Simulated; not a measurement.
# CaO: 7 runs along one coordinate

System: CaO (Fm-3m, 2 atoms in the cell).
Method: DFT, r2SCAN, PAW with the program's default frozen-core files, scalar-relativistic; harmonic phonons by finite displacements, no spin polarisation.

The 7 runs differ only in the geometry, by an even scaling of the cell at fixed fractional positions. The structure derives from an entry of the Crystallography Open Database.

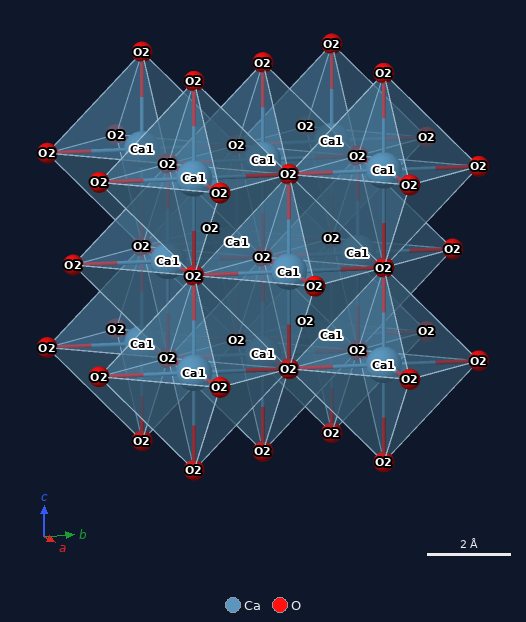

Figure 1. The structure of run 4 (polyhedral view of the cell 4 times as large as that of the calculation, set on its symmetry axes, seen slightly off an axis; polyhedra are completed across the faces of the cell; atoms are numbered from 1 in the order of the input).

### Input of run 4
```yaml
crystal:
  lattice:
    - [2.37199064595, 2.37199064595, 0.0]
    - [-2.37199064595, 2.37199064595, 0.0]
    - [0.0, 2.37199064595, 2.37199064595]
  atoms:
    - { symbol: Ca, position: [0.0, 0.0, 0.0] }
    - { symbol: O, position: [0.5, 0.5, 0.0] }
kpoints:
  mp_grid: { grid: [8, 8, 8] }
scf:
  occupations: { method: fixed }
hamiltonian:
  xc: r2scan
  pseudopotentials: { kind: paw }
phonons:
  supercell: [1, 1, 1]
```

Command:
```bash
dft run input.yaml --threads 1 --pin off --max-ram 3072MiB --backend cpu --events-out ev --progress --plain --runs-dir out
```

Lattice vectors (Å) and fractional positions of run 4:
```
   2.371991    2.371991    0.000000
  -2.371991    2.371991    0.000000
   0.000000    2.371991    2.371991
Ca  0.000000  0.000000  0.000000
O   0.500000  0.500000  0.000000
```

Run 5 differs from it as follows:
```diff
-    - [2.37199064595, 2.37199064595, 0.0]
-    - [-2.37199064595, 2.37199064595, 0.0]
-    - [0.0, 2.37199064595, 2.37199064595]
+    - [2.38432860668, 2.38432860668, 0.0]
+    - [-2.38432860668, 2.38432860668, 0.0]
+    - [0.0, 2.38432860668, 2.38432860668]
```

### Results, with one run withheld

```tsv
run	volume per atom (Å³)	free energy per atom, from the lowest run given (meV)	gap on the mesh (eV)
1	12.432	57.70	4.15
2	12.810	28.38	4.17
3	13.063	14.96	4.18
4	13.346	5.28	4.19
5	13.555	?	?
6	13.780	0.00	4.20
7	14.028	1.59	4.20
```

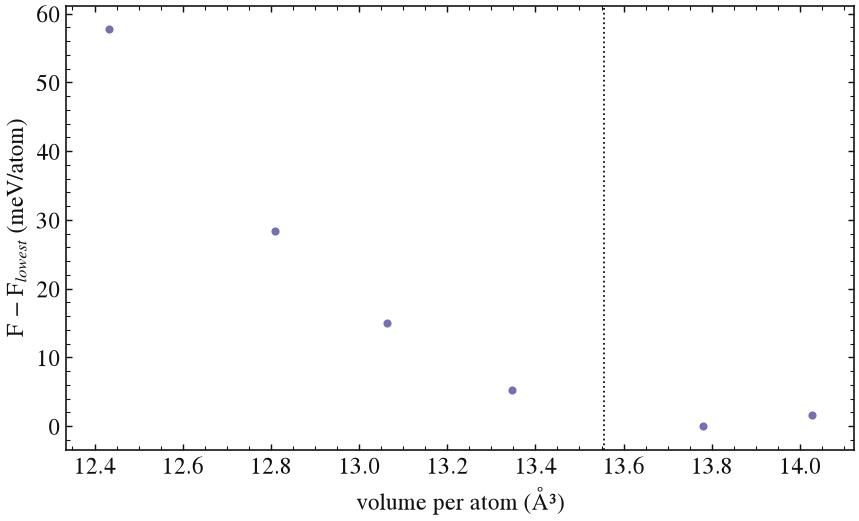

Figure 2. Free energy per atom of the runs given; the dotted line marks run 5.

What should run 5 give?

A cubic polynomial in V^(−2/3) (the Birch–Murnaghan form), fitted to the 6 runs given, misses them by at most 0.02 meV per atom. With x = V^(−2/3) − 0.17882 Å⁻², it reads F = 8.797 + 3646.9 x + 3.7855e+05 x² + 1.7434e+05 x³ (meV per atom). At run 5 it gives 1.37 meV per atom, and the run itself gives 1.38. The fit has its minimum at 13.779 Å³ per atom, where V d²F/dV² gives 118 GPa: the bulk modulus at this level, since symmetry fixes the shape and the positions. The gap on the mesh goes, without turning, from 4.15 eV in run 1 to 4.20 eV in run 7; run 5 has 4.19 eV. These are gaps of this functional on this mesh, which can miss the band edges; they aren't the measured gap.

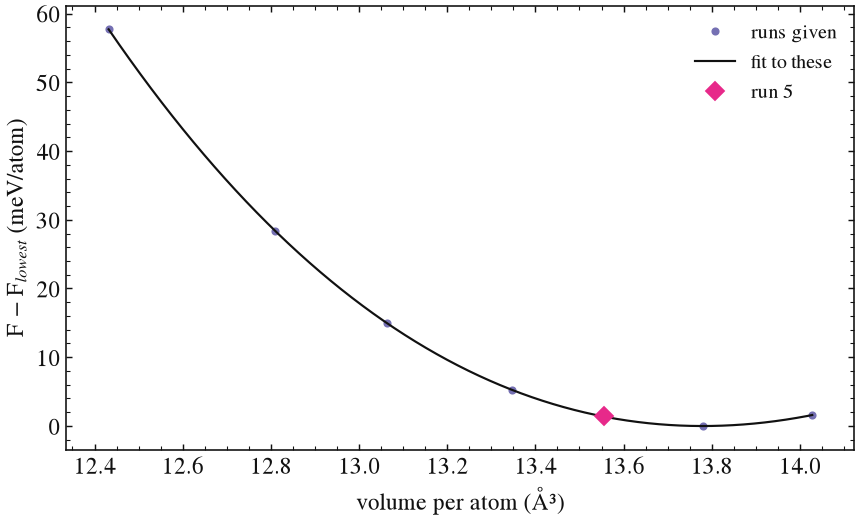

Figure 3. The fit and the withheld run.

### Output, shortened to warnings, some set-up lines, iterations and results (run 5)
```
Basis set: ecut = 500 eV, 701 PW (Γ), exchange–correlation on 200×200×200 points (512 copies of the dense FFT grid, shifted against one another)
Symmetry: 48 space group operations
k-points: 29 of 512
Initial density: superposition of atomic densities (neutral atoms: chi_scale 0, normalization atom), corrected by the library's trained network
[...]
SCF iter   1: F=—  HF=-2394.014888 eV  |F-HF|=—  |Δ(HF+E_count)|=         —  Δρ=1.07e-2  dr2=3.74e-2  dr2_τ=6.30e-2  ethr=1.77e-3  ⟨swp⟩=4.7  Hψ=2058  notcnv=0  defer=15
SCF iter   2: F=—  HF=-2394.094667 eV  |F-HF|=—  |Δ(HF+E_count)|=   7.98e-2  Δρ=9.38e-3  dr2=1.33e-2  dr2_τ=3.29e-3  ethr=2.34e-4  ⟨swp⟩=2.2  Hψ=777  notcnv=0  defer=44
SCF iter   3: F=—  HF=-2394.091664 eV  |F-HF|=—  |Δ(HF+E_count)|=   3.00e-3  Δρ=2.46e-3  dr2=8.76e-4  dr2_τ=8.41e-5  ethr=8.31e-5  ⟨swp⟩=2.0  Hψ=497  notcnv=0  defer=54
SCF iter   4: F=—  HF=-2394.091551 eV  |F-HF|=—  |Δ(HF+E_count)|=   1.13e-4  Δρ=5.84e-4  dr2=3.17e-5  dr2_τ=1.01e-5  ethr=5.48e-6  ⟨swp⟩=2.7  Hψ=578  notcnv=0  defer=54
SCF iter   5: F=—  HF=-2394.091553 eV  |F-HF|=—  |Δ(HF+E_count)|=   2.20e-6  Δρ=8.14e-5  dr2=4.48e-7  dr2_τ=1.39e-7  ethr=1.98e-7  ⟨swp⟩=2.0  Hψ=435  notcnv=0  defer=4
[... 18 lines ...]
SCF iter   4: F=—  HF=-2394.091543 eV  |F-HF|=—  |Δ(HF+E_count)|=   3.89e-8  Δρ=3.98e-6  dr2=2.98e-9  dr2_τ=3.35e-10  ethr=1.20e-10  ⟨swp⟩=2.0  Hψ=1111  notcnv=0
SCF iter   5: F=—  HF=-2394.091543 eV  |F-HF|=—  |Δ(HF+E_count)|=  4.07e-10  Δρ=2.18e-6  dr2=1.02e-9  dr2_τ=1.14e-10  ethr=1.86e-11  ⟨swp⟩=2.0  Hψ=1080  notcnv=0
SCF iter   6: F=—  HF=-2394.091543 eV  |F-HF|=—  |Δ(HF+E_count)|=  1.66e-10  Δρ=4.75e-7  dr2=2.34e-11  dr2_τ=2.07e-12  ethr=6.38e-12  ⟨swp⟩=2.0  Hψ=885  notcnv=0
SCF iter   7: F=-2394.091543 eV  HF=-2394.091543 eV  |F-HF|=0.00e0  |Δ(HF+E_count)|=  1.86e-11  Δρ=1.63e-7  dr2=2.35e-12  dr2_τ=3.57e-13  ethr=1.00e-12  ⟨swp⟩=5.1  Hψ=2582  …
SCF 4 converged in 7 iterations: F = -2394.091543 eV  dr2 = 2.35e-12
SCF converged after 2 iterations
Free energy (F): -2394.091554 eV
Harris-Foulkes:  -2394.091554 eV  (|F-HF|=1.36e-12)
Internal energy: -2394.091554 eV  (E = F + TS)
E sigma→0 (E₀):  -2394.091554 eV
Fermi energy:    7.613750 eV
--- Per-component energies (eV) ---
  E_band       = -109.541164
  E_kinetic    = 457.829148
  E_local      = -878.712980  (includes V_loc(G=0)·N_el)
  E_nonlocal   = 110.505467
  E_hartree    = 291.680845
  E_xc         = -212.558481
  E_vxc        = -303.050656  (∫ρ·V_xc dr)
  E_paw        = -1023.711424  (= ΣΔE_a)
  E_vpaw       = -98.094024  (= ΣTr[D̂ρ^β])
  E_aug_tail   = 0.000953  (compensation charges beyond the density's cutoff)
  E_vtau       = 18.619253  (kinetic-family band-sum trace: ∫τ·v_τ [+ j·A + Jᵃ·Aᵃ] dr)
  E_ewald      = -1138.872476
  E_core_change = -0.252606  (= ΣΔE_core)
  E_smearing   = -0.000000  (= −TS)
  E_closure    = 0.000000  (closes the sum)
  Σ components = -2394.091554   (vs F -2394.091554, Δ=0.00e0)
--- Forces (eV/Å), atoms counted from 1 ---
  atom   1  Ca     0.00000000    -0.00000000    -0.00000000
  atom   2  O     -0.00000000    -0.00000000    -0.00000000
  max |Σ_I F_I| component: 3.29e-30 eV/Å
--- Phonons: 2 displaced members + reference (amplitude 0.0025 Å, Σ member SCF iterations 14) ---
  symmetry images taken by strict's conditions (phonons.symmetry_images: auto; settled by no image being taken that strict refuses)
  ASR residual: 9.907e-5 → 0.000e0 eV/Å²; symmetrization residual: 1.187e-4 eV/Å²
  largest component of a force at the reference: 3.2e-30 eV/Å
  ASR residual per site (eV/Å²): 9.91e-5 7.76e-5
  Γ frequencies (cm⁻¹): 0.00 0.00 0.00 295.53 295.53 295.53
  density of states and harmonic sums: on the 22×22×26 q-mesh, interpolated from the force constants of a 1×1×1 supercell (no non-analytic term)
  largest difference from the sums on the solved wave vectors: F 4.57e-1 eV, S 7.16e-4 and C_V 2.58e-4 eV/K
  zero-point energy: 0.074007 eV/cell   skipped modes (ω ≤ 0): 3   left out of the sums: 3.97e-5 of the cell's modes: C_V's classical limit lies that fraction below 3 k_B per atom; for a crystal, a wire or a layer, F and S can be off by more, and a phonons.interpolated_qmesh denser along its …
```

Cost: 7 timed runs behind this (r2SCAN phonon) needed 11 to 13 s of wall time each (median 12 s), on one thread of Intel Xeon 6975P-C (Granite Rapids). The hosts were shared, so the times are rough. The program was a development build.
